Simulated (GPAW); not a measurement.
# Cr K-edge XANES of SrCrO3 (Pm-3m), part 2 of 3

What does one-electron theory with a core hole give for the Cr K edge of SrCrO3 (Pm-3m)?

GPAW 26.7.0; X-ray absorption from dipole matrix elements to empty bands, plane-wave PAW LDA+U.

So far. Step 2 (Ground state of the crystal): The mesh shows no gap, so the system is treated as a metal and the core electron is put at the Fermi level (neutral cell).

### 4. Spectrum with XCH, Cr atom 3

The holes are 5.5 Å apart. In GPAW the data set carries the hole's charge, so charge=0 means a charged cell and charge=-1 a neutral one. The excited electron is kept in the cell, where it fills the lowest empty states and screens the hole. After the field has converged, empty bands are computed with the density fixed and the dipole matrix elements are summed.

The absorber has 6 O at 1.95 Å (octahedral, site symmetry m-3m).

Input file xas.py:

```python
import numpy as np
from ase import Atoms
from ase.parallel import parprint, paropen
from gpaw import GPAW, PW, FermiDirac, Mixer, MixerDif, setup_paths
from gpaw.test import gen
setup_paths.insert(0, '.')
gen('Cr', name='fch1s', xcname='LDA', corehole=(1, 0, 1), write_xml=True)
from gpaw.mpi import world
world.barrier()

atoms = Atoms('Sr2Cr2O6',
    cell=[[3.893204, 3.893204, 0],
     [0, 3.893204, 3.893204],
     [3.893204, 0, 3.893204]],
    scaled_positions=[[0.25, 0.25, 0.25],
     [0.75, 0.75, 0.75],
     [0, 0, 0],
     [0.5, 0.5, 0.5],
     [0.75, 0.25, 0.25],
     [0.25, 0.75, 0.75],
     [0.25, 0.25, 0.75],
     [0.75, 0.75, 0.25],
     [0.25, 0.75, 0.25],
     [0.75, 0.25, 0.75]],
    magmoms=[0.0, 0.0, 3.0, -3.0, 0.0, 0.0, 0.0, 0.0, 0.0, 0.0],
    pbc=True)
atoms.calc = calc = GPAW(legacy_gpaw=True, mode=PW(500, force_complex_dtype=True), xc='LDA', setups={'Cr': ':d,3', 2: 'fch1s:d,3'},
    kpts={'size': (6, 6, 6), 'gamma': True}, occupations=FermiDirac(0.1),
    charge=-1, mixer=MixerDif(0.05, 8, 50), maxiter=150,
    convergence={'density': 0.0001, 'eigenstates': 1e-6}, txt='scf.txt')
energy = atoms.get_potential_energy() + calc.get_reference_energy()
ef = calc.get_fermi_level()
out = dict(energy=energy, fermi=ef, forces=atoms.get_forces().tolist(), magmoms=atoms.get_magnetic_moments().tolist())
parprint(f'all-electron energy {energy:.4f} eV, Fermi level {ef:.4f} eV')
ev = np.array([[calc.get_eigenvalues(k, s) for k in range(len(calc.get_ibz_k_points()))] for s in range(calc.get_number_of_spins())])
out['homo'], out['lumo'], out['counts'] = ev[ev < ef].max(), ev[ev > ef].min(), sorted(set((ev < ef).sum((0, 2)).tolist()))
out['filled'] = (ev[:, 0] < ef).sum(1).tolist()

from ase.units import Ha
from gpaw.xas import dipole_matrix_elements
nb = int(calc.get_number_of_electrons() / 2) + 83
top, nb = nb, nb + 8 + nb // 12
nscf = calc.fixed_density(kpts={'size': (6, 6, 6), 'gamma': True}, nbands=nb,
    convergence={'bands': top, 'eigenstates': 5e-3}, maxiter=60, txt='nscf.txt')
cell = atoms.cell.array
ops = [cell.T @ U.T @ np.linalg.inv(cell.T) for U in nscf.wfs.kd.symmetry.op_scc]
E = np.arange(-6, 34, 0.1)
fwhm = np.interp(E, [4, 25], [1.08, 3.5])
Y, X, zero, highest = 0, 0, 1e9, 1e9
for spin in range(nscf.get_number_of_spins()):
    wfs = nscf.wfs
    mine = wfs.bd.get_slice()  # this rank's bands
    A = dipole_matrix_elements(wfs.setups[2])
    eps = np.zeros((wfs.kd.nibzkpts, nb))
    d = np.zeros((3, A.shape[1], wfs.kd.nibzkpts, nb), complex)
    for kpt in wfs.kpt_u:
        if kpt.s == spin and 2 in kpt.P_ani:
            eps[kpt.k, mine] = kpt.eps_n * Ha
            d[:, :, kpt.k, mine] = (kpt.weight * wfs.nspins / 2) ** 0.5 * np.inner(A, kpt.P_ani[2])
    world.sum(eps)
    world.sum(d)
    T = np.einsum('amkn,bmkn->abkn', d, d.conj()).real
    T = sum(np.einsum('ai,ijkn,bj->abkn', R, T, R) for R in ops) / len(ops)
    empty = eps > ef
    zero, highest = min(zero, eps[empty].min()), min(highest, eps[:, top - 1].min())
    lines = [(eps, T, empty)] if spin == 0 else lines + [(eps, T, empty)]
for eps, T, empty in lines:
    f = np.einsum('aakn->akn', T).reshape(3, -1)
    x = eps.ravel() - zero
    w = np.interp(x, E, fwhm) / 2.35482
    g = np.exp(-0.5 * ((E[:, None] - x) / w) ** 2) / (w * (2 * np.pi) ** 0.5)
    Y = Y + (f * empty.ravel()) @ g.T
    X = X + (f * ~empty.ravel()) @ g.T
out.update(E=E.round(2).tolist(), xas=Y.tolist(), xes=X.tolist(), zero=zero, valid=highest - zero, nk=len(eps), nb=nb)
for i in range(0, len(E), 10):
    parprint(f'{E[i]:7.2f}', *(f'{v:10.3e}' for v in Y[:, i]))
import json
with paropen('out.json', 'w') as f:
    json.dump(out, f)
```

Started as:

```bash
> OMP_NUM_THREADS=1 mpirun -n 4 gpaw python xas.py
```

Numbers of over 12 decimals in the logs are rounded to 6 here.

What it wrote:

```text
Input parameters:
  charge: -1
  convergence: {density: 0.0001,
                eigenstates: 1e-06}
  kpts: {gamma: True,
         size: (6, 6, 6)}
  maxiter: 150
  mixer: {backend: pulay,
          beta: 0.05,
          method: difference,
          nmaxold: 8,
          weight: 50}
  mode: {ecut: 500.0,
         force_complex_dtype: True,
         name: pw}
  occupations: {fixmagmom: False,
                name: fermi-dirac,
                width: 0.1}
  setups: {2: fch1s:d,3,
           Cr: :d,3}

Initialize ...

[... PAW data sets ...]

Reference energy: -236010.981402  # eV

Spin-polarized calculation.
Initial magnetic moment: 0.000000

[... convergence settings ...]
Symmetries present (total): 48
  [... symmetry matrices ...]

216 k-points: 6 x 6 x 6 Monkhorst-Pack grid + [1/12,1/12,1/12]
16 k-points in the irreducible part of the Brillouin zone
       k-points in crystal coordinates                weights
   0:     0.00000000    0.00000000    0.00000000          1/216
   1:     0.16666667    0.16666667    0.00000000          6/216
   2:     0.16666667    0.16666667    0.16666667          8/216
   3:     0.33333333    0.16666667    0.16666667         12/216
   4:     0.33333333    0.33333333   -0.33333333         12/216
   5:     0.33333333    0.33333333    0.00000000          6/216
   6:     0.33333333    0.33333333    0.16666667         24/216
   7:     0.33333333    0.33333333    0.33333333          8/216
   8:     0.50000000    0.33333333   -0.33333333         24/216
   9:     0.50000000    0.33333333   -0.16666667         12/216
          ...
  15:     0.50000000    0.50000000    0.50000000          4/216

Wave functions: Plane wave expansion
  Cutoff energy: 500.000 eV
  Number of coefficients (min, max): 2970, 3024
  Pulay-stress correction: 0.000000 eV/Ang^3 (de/decut=0.000000)
  Using FFTW library
  Wavefunction extrapolation:
    Improved wavefunction reuse through dual PAW basis

Occupation numbers: Fermi-Dirac:
  width: 0.1000  # eV

Eigensolver
   Davidson(niter=2)

Densities:
  Coarse grid: 30*30*30 grid
  Fine grid: 60*60*60 grid
  Total Charge: 0.000000

Density mixing:
  Method: difference
  Backend: pulay
  Linear mixing parameter: 0.05
  old densities: 8
  Width of damping distribution: 1.1
  Damping of long wavelength oscillations: 50

[... Hamiltonian set-up ...]
Number of atoms: 10
Number of atomic orbitals: 52
Number of bands in calculation: 46
Number of valence electrons: 69
Bands to converge: occupied

... initialized

Initializing position-dependent things.

Density initialized from atomic densities
Creating initial wave functions:
  46 bands from LCAO basis set

                         Sr
                   O
                    O
              O    Cr   O
                  O

                   O
             Sr

       Cr

Atomic positions and initial magnetic moments

Positions:
   0 Sr     1.946602    1.946602    1.946602    ( 0.0000,  0.0000,  0.0000)
   1 Sr     5.839806    5.839806    5.839806    ( 0.0000,  0.0000,  0.0000)
   2 Cr     0.000000    0.000000    0.000000    ( 0.0000,  0.0000,  3.0000)
   3 Cr     3.893204    3.893204    3.893204    ( 0.0000,  0.0000, -3.0000)
   4 O      3.893204    3.893204    1.946602    ( 0.0000,  0.0000,  0.0000)
   5 O      3.893204    3.893204    5.839806    ( 0.0000,  0.0000,  0.0000)
   6 O      3.893204    1.946602    3.893204    ( 0.0000,  0.0000,  0.0000)
   7 O      3.893204    5.839806    3.893204    ( 0.0000,  0.0000,  0.0000)
   8 O      1.946602    3.893204    3.893204    ( 0.0000,  0.0000,  0.0000)
   9 O      5.839806    3.893204    3.893204    ( 0.0000,  0.0000,  0.0000)

Unit cell:
           periodic     x           y           z      points  spacing
  1. axis:    yes    3.893204    3.893204    0.000000    30     0.1498
  2. axis:    yes    0.000000    3.893204    3.893204    30     0.1498
[...]
iter:  46  -110.746892c  -6.14c -3.67    +0.9086
iter:  47  -110.746580c  -6.40c -3.48    +0.9090
iter:  48  -110.745252c  -5.18  -3.54    +0.9078
iter:  49  -110.745582c  -5.86  -3.92    +0.9094
iter:  50  -110.745413c  -6.44c -4.15c   +0.9126

Converged after 50 iterations.

Dipole moment: (-0.000000, -0.000000, 0.000000) |e|*Ang

Total magnetic moment: (0.000000, 0.000000, 0.912615)
Local magnetic moments:
   0 Sr ( 0.000000,  0.000000,  0.002240)
   1 Sr ( 0.000000,  0.000000,  0.002240)
   2 Cr ( 0.000000,  0.000000,  2.849297)
   3 Cr ( 0.000000,  0.000000, -2.444945)
   4 O  ( 0.000000,  0.000000,  0.055211)
   5 O  ( 0.000000,  0.000000,  0.055211)
   6 O  ( 0.000000,  0.000000,  0.055211)
   7 O  ( 0.000000,  0.000000,  0.055211)
   8 O  ( 0.000000,  0.000000,  0.055211)
   9 O  ( 0.000000,  0.000000,  0.055211)

Energy contributions relative to reference atoms: (reference = -236010.981402)

Kinetic:         +9.502343
Potential:      -19.545570
External:        +0.000000
XC:            -100.568696
Entropy (-ST):   -0.160216
Local:           -0.053383
SIC:             +0.000000
--------------------------
Free energy:   -110.825521
Extrapolated:  -110.745413

Spin contamination: 8.838963 electrons
Showing only first 2 kpts
                      Up                     Down
 Kpt  Band  Eigenvalues  Occupancy  Eigenvalues  Occupancy
  0    32      5.68329    0.71063      5.87339    0.26845
  0    33      5.68331    0.71060      5.87340    0.26843
  0    34      5.68331    0.71060      5.87340    0.26843
  0    35      6.66147    0.00014      7.59601    0.00000

  1    32      5.36504    0.98339      5.59929    0.85049
  1    33      5.36505    0.98339      5.59930    0.85048
  1    34      5.65281    0.76911      5.84203    0.33427
  1    35      6.66078    0.00014      7.59908    0.00000

Fermi level: 5.77314

No gap
No difference between direct/indirect transitions

Forces in eV/Ang:
  0 Sr   -0.00000    0.00000    0.00000
  1 Sr    0.00000    0.00000   -0.00000
  2 Cr    0.00000    0.00000    0.00000
  3 Cr   -0.00000   -0.00000   -0.00000
  4 O    -0.00000    0.00000   -0.64724
  5 O     0.00000    0.00000    0.64724
  6 O    -0.00000   -0.64724    0.00000
  7 O    -0.00000    0.64724   -0.00000
  8 O    -0.64724    0.00000    0.00000
  9 O     0.64724   -0.00000    0.00000
Scalar-relativistic atomic LDA calculation for Cr (Chromium, Z=24)
Core hole in 1s state (1s occupation: 1.0)
600 radial gridpoints.
|------------------------------------------------|
|------------------------------------------------|
[... the atom generator's iteration count ...]

Energy contributions:
-------------------------
Kinetic:     +834.066761
XC:           -40.099054
Potential:  -1621.686644
-------------------------
Total:       -827.718937

state      eigenvalue         ekin         rmax
-----------------------------------------------
1s^1.0 :  -225.766859   287.757127        0.041
2s^2.0 :   -26.846595    53.703934        0.238
2p^6.0 :   -23.389636    53.443335        0.189
3s^2.0 :    -3.342150    11.592071        0.748
3p^6.0 :    -2.301467    10.288957        0.753
3d^5.0 :    -0.568294     6.392127        0.753
4s^1.0 :    -0.438867     1.363235        2.403
4p^0.0 :    -0.272077     0.907364        2.924
-----------------------------------------------
(units: Bohr and Hartree)

Generating PAW setup
Kinetic energy of the core from tauc = 805.554258
Cutoffs:
rc(s)=2.200
rc(p)=2.300
rc(d)=2.100
rc(vbar)=1.890
rc(comp)=2.100
rc(nct)=2.300

Kinetic energy of the core states: 800.742892
Charge: 1.0
Core electrons: 17.0
Valence electrons: 6.0
Pseudo-core charge: 0.922423
Shape function alpha=2.268
Pseudo-electron charge 3.617339
state    eigenvalue         norm
--------------------------------
4s(1) :    -0.438867     1.011000
*s    :     0.561133
4p(0) :    -0.272077     0.994603
*p    :     0.727923
3d(5) :    -0.568294     0.336783
*d    :     0.431706
--------------------------------

Diagonalizing with gridspacing h=0.050

state   all-electron     PAW
-------------------------------
4s:      -0.438867    -0.438958
4p:      -0.272077    -0.272132
3d:      -0.568294    -0.568808
*f:                   -0.022816
-------------------------------
all-electron energy -236121.7268 eV, Fermi level 5.7731 eV
  -6.00  1.236e-47  1.236e-47  1.236e-47
  -5.00  3.257e-36  3.257e-36  3.257e-36
  -4.00  7.532e-27  7.532e-27  7.532e-27
  -3.00  1.534e-19  1.534e-19  1.534e-19
  -2.00  2.756e-14  2.756e-14  2.756e-14
  -1.00  4.386e-11  4.386e-11  4.386e-11
  -0.00  8.464e-10  8.464e-10  8.464e-10
[...]
31.00  1.107e-06  1.107e-06  1.107e-06
  32.00  1.019e-06  1.019e-06  1.019e-06
  33.00  8.627e-07  8.627e-07  8.627e-07
```

The job ended after 1.7 min (4 MPI ranks of Intel Xeon 6975P-C (Granite Rapids), shared host; peak memory 0.51 GiB).

The Cr K spectrum, Cr atom 3, excited-electron core hole (neutral cell) (energy from the lowest empty level; intensity scaled to a mean of 1 over the first 20 eV):

| E (eV) | intensity |
| --- | --- |
| -2.0 | 0.00 |
| -0.5 | 0.00 |
| 1.0 | 0.02 |
| 2.5 | 0.10 |
| 4.0 | 0.16 |
| 5.5 | 0.29 |
| 7.0 | 0.08 |
| 8.5 | 0.13 |
| 10.0 | 0.09 |
| 11.5 | 0.19 |
| 13.0 | 0.95 |
| 14.5 | 2.59 |
| 16.0 | 3.29 |
| 17.5 | 2.61 |
| 19.0 | 2.45 |
| 20.5 | 2.39 |
| 22.0 | 2.24 |
| 23.5 | 2.32 |
| 25.0 | 2.05 |
| 26.5 | 1.63 |
| 28.0 | 1.57 |
| 29.5 | 1.92 |
| 31.0 | 2.11 |

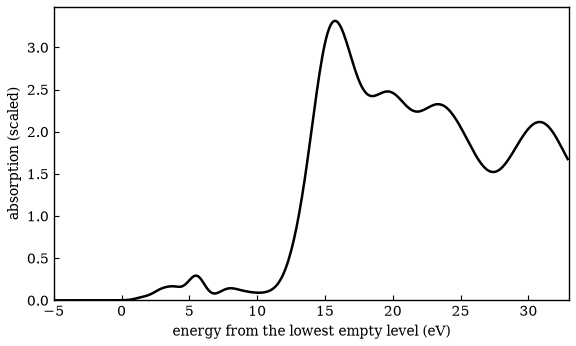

The Cr K edge, Cr atom 3, excited-electron core hole (neutral cell): main maxima at 15.7, 19.6 and 23.3 eV.

Main maxima below 30 eV (height): 5.5 eV (0.29), 15.7 eV (3.31), 19.6 eV (2.48) and 23.3 eV (2.33). A K edge sees empty p states. The first eV above the zero hold little dipole weight, as the lowest empty bands are of d character; the main edge, of 4p character, rises through 0.6 near 13 eV above the zero.

The total-energy difference is 5970.35 eV. The tabulated edge of the element is 5989 eV. The functional leaves an error in such absolute values: in the free atom LDA prices this hole 14.7 eV below PBE (computed apart), and PBE is itself good to a few eV.

### 5. Reference energy of the cell

The cutoff changes for the next run, so it gets a reference energy of its own.

Input file scf.py:

```python
import numpy as np
from ase import Atoms
from ase.parallel import parprint, paropen
from gpaw import GPAW, PW, FermiDirac, Mixer, MixerDif, setup_paths
from gpaw.test import gen
setup_paths.insert(0, '.')
gen('Cr', name='nch1s', xcname='LDA', corehole=(1, 0, 0), write_xml=True)
from gpaw.mpi import world
world.barrier()

atoms = Atoms('Sr2Cr2O6',
    cell=[[3.893204, 3.893204, 0],
     [0, 3.893204, 3.893204],
     [3.893204, 0, 3.893204]],
    scaled_positions=[[0.25, 0.25, 0.25],
     [0.75, 0.75, 0.75],
     [0, 0, 0],
     [0.5, 0.5, 0.5],
     [0.75, 0.25, 0.25],
     [0.25, 0.75, 0.75],
     [0.25, 0.25, 0.75],
     [0.75, 0.75, 0.25],
     [0.25, 0.75, 0.25],
     [0.75, 0.25, 0.75]],
    magmoms=[0.0, 0.0, 3.0, -3.0, 0.0, 0.0, 0.0, 0.0, 0.0, 0.0],
    pbc=True)
atoms.calc = calc = GPAW(legacy_gpaw=True, mode=PW(300, force_complex_dtype=True), xc='LDA', setups={'Cr': ':d,3', 2: 'nch1s:d,3'},
    kpts={'size': (6, 6, 6), 'gamma': True}, occupations=FermiDirac(0.1),
    charge=0, mixer=MixerDif(0.05, 8, 50), maxiter=150,
    convergence={'density': 0.0001, 'eigenstates': 1e-6}, txt='scf.txt')
energy = atoms.get_potential_energy() + calc.get_reference_energy()
ef = calc.get_fermi_level()
out = dict(energy=energy, fermi=ef, forces=atoms.get_forces().tolist(), magmoms=atoms.get_magnetic_moments().tolist())
parprint(f'all-electron energy {energy:.4f} eV, Fermi level {ef:.4f} eV')
ev = np.array([[calc.get_eigenvalues(k, s) for k in range(len(calc.get_ibz_k_points()))] for s in range(calc.get_number_of_spins())])
out['homo'], out['lumo'], out['counts'] = ev[ev < ef].max(), ev[ev > ef].min(), sorted(set((ev < ef).sum((0, 2)).tolist()))
out['filled'] = (ev[:, 0] < ef).sum(1).tolist()
import json
with paropen('out.json', 'w') as f:
    json.dump(out, f)
```

Started as:

```bash
> OMP_NUM_THREADS=1 mpirun -n 4 gpaw python scf.py
```

What it wrote:

```text
Input parameters:
  convergence: {density: 0.0001,
                eigenstates: 1e-06}
  kpts: {gamma: True,
         size: (6, 6, 6)}
  maxiter: 150
  mixer: {backend: pulay,
          beta: 0.05,
          method: difference,
          nmaxold: 8,
          weight: 50}
  mode: {ecut: 300.0,
         force_complex_dtype: True,
         name: pw}
  occupations: {fixmagmom: False,
                name: fermi-dirac,
                width: 0.1}
  setups: {2: nch1s:d,3,
           Cr: :d,3}

Initialize ...

[... PAW data sets ...]

Reference energy: -242014.285272  # eV

[...]
[... 130 further cycles ...]
[...]
iter: 149   -32.929048   -2.11  -1.30    +2.0037
iter: 150   -59.646603   +1.03  -1.88    +1.9977

Did not converge!

Here are some tips:

1) Make sure the geometry and spin-state is physically sound.
2) Use less aggressive density mixing.
3) Solve the eigenvalue problem more accurately at each scf-step.
4) Use a smoother distribution function for the occupation numbers.
5) Try adding more empty states.
6) Use enough k-points.
7) Don't let your structure optimization algorithm take too large steps.
8) Solve the Poisson equation more accurately.
9) Better initial guess for the wave functions.

See details here:

Errorcode: 42
```

Wall time 91 s (4 MPI ranks); peak memory 0.22 GiB.

The run stopped without converging, so none of its numbers is a property of the system.

The iterations didn't settle within their limit, so this step gives no result.

(Part 2 of 3 ends here.)

[Banner, clock and machine lines of the logs are left out without a mark of their own.]

[Logs are printed without paths, hosts, clocks, repeated set-up lines and the standing remarks that a program may print on its own settings, such as how far it seeks lower states.]

[Hosts, paths, dates, database ids (printed as entryN), source tags and the programs' standing remarks are cut or masked in the printed files.]

[Lists of maxima count a maximum above −3 eV only where it reaches 4 % of the highest in the window and stands out from its surroundings by 2 % of it (1.5 % where it reaches 55 %); shoulders and weaker maxima are passed over, and of the rest the first, up to two pre-edge ones and the few strongest are named.]
